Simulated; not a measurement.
# A convergence test on Sb2S3 (Stibnite): k mesh of the density

Wanted: the cheapest k mesh of the density that holds the PBE gap of Sb2S3 (Stibnite).

Calculated with an electronic-structure code; DFT, PBE, plane waves, PAW.

## (1) The structure

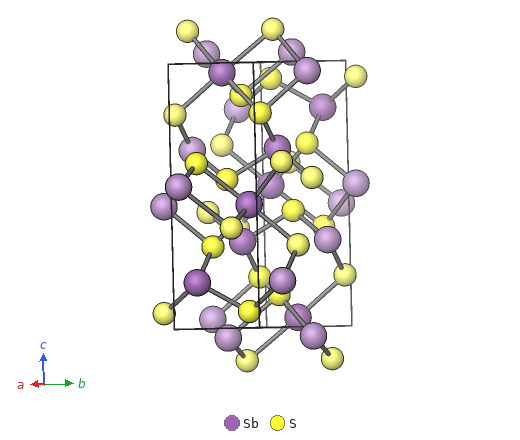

The starting structure, seen slightly off an axis (antimony purple, sulfur yellow). Some periodic images of atoms are drawn too.

The cell and positions come from the Crystallography Open Database and are kept as given unless a step says otherwise. Spin-orbit coupling is left out unless a step names it. The default PAW set here is soft_2. Its files were made with PBE.

## (2) k mesh of the density: 1×2×1

The input, input.yaml:

```yaml
crystal:
  lattice:
    - [11.311, 0.0, 0.0]
    - [0.0, 3.8389, 0.0]
    - [0.0, 0.0, 11.223]
  atoms:
    - { symbol: Sb, position: [0.47061, 0.25, 0.32595] }
    - { symbol: Sb, position: [0.02939, 0.75, 0.82595] }
    - { symbol: Sb, position: [0.97061, 0.25, 0.17405] }
    - { symbol: Sb, position: [0.52939, 0.75, 0.67405] }
    - { symbol: Sb, position: [0.35059, 0.75, 0.03602] }
    - { symbol: Sb, position: [0.14941, 0.25, 0.53602] }
    - { symbol: Sb, position: [0.85059, 0.75, 0.46398] }
    - { symbol: Sb, position: [0.64941, 0.25, 0.96398] }
    - { symbol: S, position: [0.29214, 0.25, 0.19181] }
    - { symbol: S, position: [0.20786, 0.75, 0.69181] }
    - { symbol: S, position: [0.79214, 0.25, 0.30819] }
    - { symbol: S, position: [0.70786, 0.75, 0.80819] }
    - { symbol: S, position: [0.5498, 0.75, 0.123] }
    - { symbol: S, position: [0.9502, 0.25, 0.623] }
    - { symbol: S, position: [0.0498, 0.75, 0.377] }
    - { symbol: S, position: [0.4502, 0.25, 0.877] }
    - { symbol: S, position: [0.3751, 0.75, 0.4389] }
    - { symbol: S, position: [0.1249, 0.25, 0.9389] }
    - { symbol: S, position: [0.8751, 0.75, 0.0611] }
    - { symbol: S, position: [0.6249, 0.25, 0.5611] }
kpoints:
  mp_grid: { grid: [1, 2, 1] }
  band_path:
    path:
      - [0.0, 0.0, 0.0]
      - [0.5, 0.0, 0.0]
      - [0.5, 0.5, 0.0]
      - [0.0, 0.5, 0.0]
      - [0.0, 0.0, 0.5]
      - [0.5, 0.0, 0.5]
      - [0.5, 0.5, 0.5]
      - [0.0, 0.5, 0.5]
      - [0.0, 0.0, 0.45]
    npoints: 1
hamiltonian:
  xc: pbe
scf:
  occupations: { method: fixed }
  n_extra_bands: 10
output:
  eigenvalues: true
```

Launch:

```console
$ dft run input.yaml --threads 3 --pin off --max-ram 92160MiB --backend cuda --events-out ev --progress --plain --runs-dir out --devices 1 --max-vram 13GiB
```

Numbers of over 12 decimals in the logs are rounded to 6 here.

The program printed:

```text
scf.n_extra_bands = 10 over 96 filled bands (N_el = 192.0): the run solves 106 bands
GPUs: using 1 of 1 available (devices: 1).
Engine: dft, x86_64-unknown-linux-gnu
Pseudopotentials: kind: paw
Pseudopotential: Sb, paw, valence charge 15, recommended cutoff 420 eV (normal), Sb.paw
Pseudopotential: S, paw, valence charge 6, recommended cutoff 420 eV (normal), S.paw
Functional definition: PBE
  parameter kappa = 0.804
  parameter beta = 0.066725
  exchange = pbe_x(kappa = kappa, mu = beta*pi^2/3)
  correlation = pbe_c(beta = beta)
device memory: the entry about to start is reckoned to put 4.7 GiB on a device that reports 26.8 GiB free (of which the cap on the GPU budget leaves the run 13.0 GiB)
GPU FFT provider: cuFFT
GPU libraries: cuBLAS 13.8.2, cuFFT 12.4.0, cuSOLVER 12.3.4
Crystal: 20 atoms, lattice volume = 487.323 Å³
Basis set: ecut = 420 eV, 9525 PW (Γ)
Bands: 106, of which v1, the nominal top of the filled ones, is band 96 counted from 1 (95 counted from 0)
Symmetry: 8 space group operations
Space group: Pnma (ITA 62), of the structure as read, at distance tolerance 7.9e-5 Å
k-points: 2
Non-local potential: Sb, projectors of the file, l = 0: 2, l = 1: 2, l = 2: 2, l = 3: 2
Non-local potential: S, projectors of the file, l = 0: 2, l = 1: 2, l = 2: 2
PAW form: soft (Blöchl's): semilocal exchange-correlation on the pseudo side does not see the compensation charge
PAW one-centre angular grid: Sb, 590 points (default); XC on 64 Gauss nodes
PAW one-centre angular grid: S, 110 points (default); XC on 64 Gauss nodes
Initial density: superposition of atomic densities (neutral atoms: chi_scale 0, normalization atom), corrected by the library's trained network
Initial wavefunctions: pseudopotential atomic-orbital guess
GPU buffer pool allocated for 172800 grid points (all kernels)
GPU transforms: local potential and band sums: pruned to the plane-wave sphere, on 75×25×75
Functional: x = pbe(κ = 0.804, μ = 0.219515), c = pbe(β = 0.066725)
SCF iter   1: F=—  HF=-62704.031177 eV  |F-HF|=—  |Δ(HF+E_count)|=         —  Δρ=3.94e-3  dr2=1.20e-1  ethr=1.77e-3  ⟨swp⟩=5.0  Hψ=738  notcnv=0  defer=15
preconditioner: auto → Resta (q_TF=auto, 2.336 Å⁻¹)  ε∞=6.3  [insulator: Δε(μ)=1.399 eV  Ē_g=7.743 eV  n_scr=110 (ndim 8)  ℏωp=17.8 eV  f_vac=0.022  ε∞_Penn≈6.3]
SCF iter   2: F=—  HF=-62704.004642 eV  |F-HF|=—  |Δ(HF+E_count)|=   2.65e-2  Δρ=1.87e-3  dr2=2.04e-2  ethr=6.24e-5  ⟨swp⟩=2.0  Hψ=285  notcnv=0  defer=16
SCF iter   3: F=—  HF=-62704.002834 eV  |F-HF|=—  |Δ(HF+E_count)|=   1.81e-3  Δρ=5.27e-4  dr2=1.93e-3  ethr=1.06e-5  ⟨swp⟩=2.0  Hψ=290  notcnv=0  defer=16
SCF iter   4: F=—  HF=-62704.003339 eV  |F-HF|=—  |Δ(HF+E_count)|=   5.04e-4  Δρ=1.60e-4  dr2=1.76e-4  ethr=1.00e-6  ⟨swp⟩=2.0  Hψ=281  notcnv=0  defer=16
SCF iter   5: F=—  HF=-62704.002972 eV  |F-HF|=—  |Δ(HF+E_count)|=   3.67e-4  Δρ=4.86e-5  dr2=2.01e-5  ethr=9.17e-8  ⟨swp⟩=2.0  Hψ=314  notcnv=0  defer=10
SCF iter   6: F=—  HF=-62704.003526 eV  |F-HF|=—  |Δ(HF+E_count)|=   5.54e-4  Δρ=1.56e-5  dr2=2.16e-6  ethr=1.05e-8  ⟨swp⟩=2.0  Hψ=293  notcnv=0  defer=10
SCF iter   7: F=—  HF=-62704.003528 eV  |F-HF|=—  |Δ(HF+E_count)|=   2.79e-6  Δρ=4.57e-6  dr2=1.81e-7  ethr=1.13e-9  ⟨swp⟩=2.0  Hψ=312  notcnv=0  defer=10
SCF iter   8: F=-62704.003529 eV  HF=-62704.003529 eV  |F-HF|=1.03e-8  |Δ(HF+E_count)|=   3.35e-7  Δρ=1.84e-6  dr2=2.67e-8  ethr=5.21e-11  ⟨swp⟩=10.0  Hψ=833  notcnv=0
SCF 1 converged in 8 iterations: F = -62704.003529 eV  dr2 = 2.67e-8
[...]
device memory: the entry about to start is reckoned to put 4.5 GiB on a device that reports 30.0 GiB free (of which the cap on the GPU budget leaves the run 13.0 GiB)
NSCF: frozen V_eff on 9 k-points
SCF converged after 8 iterations
Free energy (F): -62704.003529 eV
Harris-Foulkes:  -62704.003529 eV  (|F-HF|=1.03e-8)
Internal energy: -62704.003529 eV  (E = F + TS)
E sigma→0 (E₀):  -62704.003529 eV
Fermi energy:    7.266010 eV
--- Per-component energies (eV) ---
  E_band       = -1538.918213
  E_kinetic    = 2934.146716
  E_local      = -15927.279507  (includes V_loc(G=0)·N_el)
  E_nonlocal   = 3236.743571
  E_hartree    = 7015.256899
  E_xc         = -2273.810194
  E_vxc        = -1819.211115  (∫ρ·V_xc dr)
  E_paw        = -43795.124926  (= ΣΔE_a)
  E_vpaw       = -3993.824828  (= ΣTr[D̂ρ^β])
  E_aug_tail   = 0.000008  (compensation charges beyond the density's cutoff)
  E_ewald      = -13893.936097
  E_smearing   = -0.000000  (= −TS)
  E_closure    = -0.000000  (closes the sum)
  Σ components = -62704.003529   (vs F -62704.003529, Δ=0.00e0)
--- Band table (eV) ---
  k-point 0: bands = [... 92 lower, 7.0372, 7.0443, 7.0629, 7.2660, 8.6500, 8.8072, 8.8246, 9.0587, ... 6 higher]
  k-point 1: bands = [... 92 lower, 6.6001, 6.6001, 7.0207, 7.0207, 9.4042, 9.4042, 9.4912, 9.4912, ... 6 higher]
```

Elapsed: 8.1 s, on 1 × NVIDIA H100 80GB HBM3 (shared by 6 runs) with 3 threads of AMD EPYC 7R13 (Zen 3), shared host; peak memory 0.98 GiB.

The column dr2 measures how far the density is from self-consistency, as an energy; F and HF (Harris–Foulkes) agree once it is small.

This step gave:

```yaml
gap: 1.302 eV
valence_top_at: Γ
conduction_bottom_at: k = (0.000, 0.000, 0.450)
least_direct_gap: 1.384 eV
```

The gap is indirect, with the least direct gap 0.08 eV higher.

## (3) k mesh of the density: 2×4×2

input.yaml: that of step 2 with these lines changed.

```diff
@@ -27,3 +27,3 @@
 kpoints:
-  mp_grid: { grid: [1, 2, 1] }
+  mp_grid: { grid: [2, 4, 2] }
   band_path:
```

The program printed:

```text
[...]
GPUs: using 1 of 1 available (devices: 1).
[...]
GPU FFT provider: cuFFT
GPU libraries: cuBLAS 13.8.2, cuFFT 12.4.0, cuSOLVER 12.3.4
Crystal: 20 atoms, lattice volume = 487.323 Å³
Basis set: ecut = 420 eV, 9525 PW (Γ)
Bands: 106, of which v1, the nominal top of the filled ones, is band 96 counted from 1 (95 counted from 0)
[... 1 set-up line as in the run before ...]
[...]
k-points: 12 of 16
[...]
--- Band table (eV; the first three rows and the last of 12) ---
  k-point 0: bands = [... 92 lower, 7.0073, 7.0150, 7.0325, 7.2309, 8.6398, 8.7838, 8.8051, 9.0274, ... 6 higher]
  k-point 1: bands = [... 92 lower, 7.0186, 7.0186, 7.1393, 7.1393, 8.5410, 8.5410, 9.3394, 9.3394, ... 6 higher]
  k-point 2: bands = [... 92 lower, 6.6262, 6.7758, 6.8033, 6.9291, 8.8051, 9.3226, 9.5643, 9.7697, ... 6 higher]
  k-point 11: bands = [... 92 lower, 6.4278, 6.4278, 6.4278, 6.4278, 9.3136, 9.3136, 9.3136, 9.3136, ... 6 higher]
[key lines of the parts left out:]
SCF converged after 7 iterations
Free energy (F): -62705.720585 eV
Fermi energy:    7.230881 eV
```

The job ended after 8 s (1 × NVIDIA H100 80GB HBM3 (shared by 6 runs) with 3 threads; peak memory 0.99 GiB).

This step gave:

```
gap                  : 1.308 eV
valence top at       : Γ
conduction bottom at : k = (0.000, 0.000, 0.450)
least direct gap     : 1.396 eV
```

The gap is 1.308 eV, +0.006 eV from the run before at this level.

## (4) k mesh of the density: 2×6×2 (the default)

input.yaml, the sections that differ from step 3:

```yaml
kpoints:
  mp_grid: { grid: [2, 6, 2] }
  band_path:
    path:
      - [[0.0, 0.0, 0.0], [0.5, 0.0, 0.0], [0.5, 0.5, 0.0], [0.0, 0.5, 0.0], [0.0, 0.0, 0.0], [0.0, 0.0, 0.5], [0.5, 0.0, 0.5], [0.5, 0.5, 0.5], [0.0, 0.5, 0.5], [0.0, 0.0, 0.5]]
      - [[0.5, 0.0, 0.0], [0.5, 0.0, 0.5]]
      - [[0.0, 0.5, 0.0], [0.0, 0.5, 0.5]]
      - [[0.5, 0.5, 0.0], [0.5, 0.5, 0.5]]
    npoints: 10
scf:
  occupations: { method: fermi_dirac, width: 0.02 }
  n_extra_bands: 10
output:
  eigenvalues: true
  write_density: true
  write_potential: true
  elf: true
  volumetric_format: npy
# crystal, hamiltonian: as in step 3
```

The program printed:

```text
[...]
GPUs: using 1 of 1 available (devices: 1).
[...]
GPU FFT provider: cuFFT
GPU libraries: cuBLAS 13.8.2, cuFFT 12.4.0, cuSOLVER 12.3.4
Crystal: 20 atoms, lattice volume = 487.323 Å³
Basis set: ecut = 420 eV, 9525 PW (Γ)
Bands: 106, of which v1, the nominal top of the filled ones, is band 96 counted from 1 (95 counted from 0)
[... 1 set-up line as in the run before ...]
[...]
k-points: 16 of 24
[...]
--- Band table (eV; the first three rows and the last of 16) ---
  k-point 0: bands = [... 92 lower, 7.0094, 7.0163, 7.0349, 7.2318, 8.6412, 8.7811, 8.8044, 9.0244, ... 6 higher]
  k-point 1: bands = [... 92 lower, 7.0203, 7.0203, 7.1412, 7.1412, 8.5375, 8.5375, 9.3415, 9.3415, ... 6 higher]
  k-point 2: bands = [... 92 lower, 6.8399, 6.9350, 6.9370, 7.0574, 9.0044, 9.0339, 9.3422, 9.5558, ... 6 higher]
  k-point 15: bands = [... 92 lower, 6.4296, 6.4296, 6.4296, 6.4296, 9.3134, 9.3134, 9.3134, 9.3134, ... 6 higher]
[key lines of the parts left out:]
SCF converged after 8 iterations
Free energy (F): -62705.681129 eV
Fermi energy:    7.878736 eV
```

Wall time 17 s (1 × NVIDIA H100 80GB HBM3 (shared by 6 runs) with 3 threads); peak memory 1.3 GiB.

This step gave:

```yaml
gap: 1.304 eV
valence_top_at: Γ
conduction_bottom_at: k = (0.000, 0.000, 0.450)
least_direct_gap: 1.391 eV
```

The gap is 1.304 eV, −0.004 eV from the run before at this level.

## (5) k mesh of the density: 4×10×4

input.yaml: that of step 4 with these lines changed.

```diff
@@ -27,10 +27,15 @@
 kpoints:
-  mp_grid: { grid: [2, 6, 2] }
+  mp_grid: { grid: [4, 10, 4] }
   band_path:
     path:
-      - [[0.0, 0.0, 0.0], [0.5, 0.0, 0.0], [0.5, 0.5, 0.0], [0.0, 0.5, 0.0], [0.0, 0.0, 0.0], [0.0, 0.0, 0.5], [0.5, 0.0, 0.5], [0.5, 0.5, 0.5], [0.0, 0.5, 0.5], [0.0, 0.0, 0.5]]
-      - [[0.5, 0.0, 0.0], [0.5, 0.0, 0.5]]
-      - [[0.0, 0.5, 0.0], [0.0, 0.5, 0.5]]
-      - [[0.5, 0.5, 0.0], [0.5, 0.5, 0.5]]
-    npoints: 10
+      - [0.0, 0.0, 0.0]
+      - [0.5, 0.0, 0.0]
+      - [0.5, 0.5, 0.0]
+      - [0.0, 0.5, 0.0]
+      - [0.0, 0.0, 0.5]
+      - [0.5, 0.0, 0.5]
+      - [0.5, 0.5, 0.5]
+      - [0.0, 0.5, 0.5]
+      - [0.0, 0.0, 0.45]
+    npoints: 1
 hamiltonian:
@@ -38,3 +43,3 @@
 scf:
-  occupations: { method: fermi_dirac, width: 0.02 }
+  occupations: { method: fixed }
   n_extra_bands: 10
```

The program printed:

```text
[...]
GPUs: using 1 of 1 available (devices: 1).
[...]
GPU FFT provider: cuFFT
GPU libraries: cuBLAS 13.8.2, cuFFT 12.4.0, cuSOLVER 12.3.4
Crystal: 20 atoms, lattice volume = 487.323 Å³
Basis set: ecut = 420 eV, 9525 PW (Γ)
Bands: 106, of which v1, the nominal top of the filled ones, is band 96 counted from 1 (95 counted from 0)
[... 1 set-up line as in the run before ...]
[...]
k-points: 54 of 160
[...]
--- Band table (eV; the first three rows and the last of 54) ---
  k-point 0: bands = [... 92 lower, 7.0098, 7.0168, 7.0352, 7.2323, 8.6411, 8.7812, 8.8044, 9.0244, ... 6 higher]
  k-point 1: bands = [... 92 lower, 6.9783, 7.0628, 7.1114, 7.1557, 8.5666, 8.6101, 9.0314, 9.2929, ... 6 higher]
  k-point 2: bands = [... 92 lower, 7.0206, 7.0206, 7.1418, 7.1418, 8.5375, 8.5375, 9.3413, 9.3413, ... 6 higher]
  k-point 53: bands = [... 92 lower, 6.4291, 6.4291, 6.4291, 6.4291, 9.3137, 9.3137, 9.3137, 9.3137, ... 6 higher]
[key lines of the parts left out:]
SCF converged after 7 iterations
Free energy (F): -62705.680929 eV
Fermi energy:    7.232330 eV
```

Wall time 15 s (1 × NVIDIA H100 80GB HBM3 (shared by 6 runs) with 3 threads); peak memory 1.8 GiB; 26 s of CPU time.

This step gave:

```
gap                  : 1.304 eV
valence top at       : Γ
conduction bottom at : k = (0.000, 0.000, 0.450)
least direct gap     : 1.391 eV
```

The gap is 1.304 eV, as in the run before at this level.

## (6) The series

Differences are against the last row; a negative gap means that bands overlap, and a run with a band path holds that path's time. Times are wall times on 1 × NVIDIA H100 80GB HBM3 (shared by 6 runs) with 3 threads of AMD EPYC 7R13 (Zen 3), shared host, good to a factor of about two.

```tsv
k mesh of the density	gap (eV)	direct gap (eV)	gap error (eV)	energy error (meV/atom)	irreducible k	time
1×2×1	1.302	1.384	−0.002	+83.9	2	8.1 s
2×4×2	1.308	1.396	+0.005	−2.0	12	8 s
2×6×2	1.304	1.391	+0.0005	+0.0	16	17 s
4×10×4	1.304	1.391	+0.000	+0.0	54	15 s
```

## (7) Summary of results

```
1×2×1  : 1.302 eV
2×4×2  : 1.308 eV
2×6×2  : 1.304 eV
4×10×4 : 1.304 eV
```

The gap holds to 0.02 eV from 1×2×1 on, the cheapest setting tried. At 1×2×1 the gap is off by −0.002 eV and the energy by +84 meV/atom. The gap is read over the mesh and added points near the edges, so meshes differ mainly through the density and, for a hybrid, the exchange operator.

[Paths, hosts, dates, memory and timing lines, banners, echoed tables and standing remarks are left out of the program output.]

[Logs are printed without paths, hosts, clocks, repeated set-up lines and the standing remarks that a program may print on its own settings, such as how far it seeks lower states.]

[Runs of the session that timed out or met a known fault of the program may be left out.]

[Cells called generated may have been cut or substituted from an entry of the Crystallography Open Database or the Materials Project.]

[Hosts, paths, dates, database ids (printed as entryN), source tags and the programs' standing remarks are cut or masked in the printed files.]
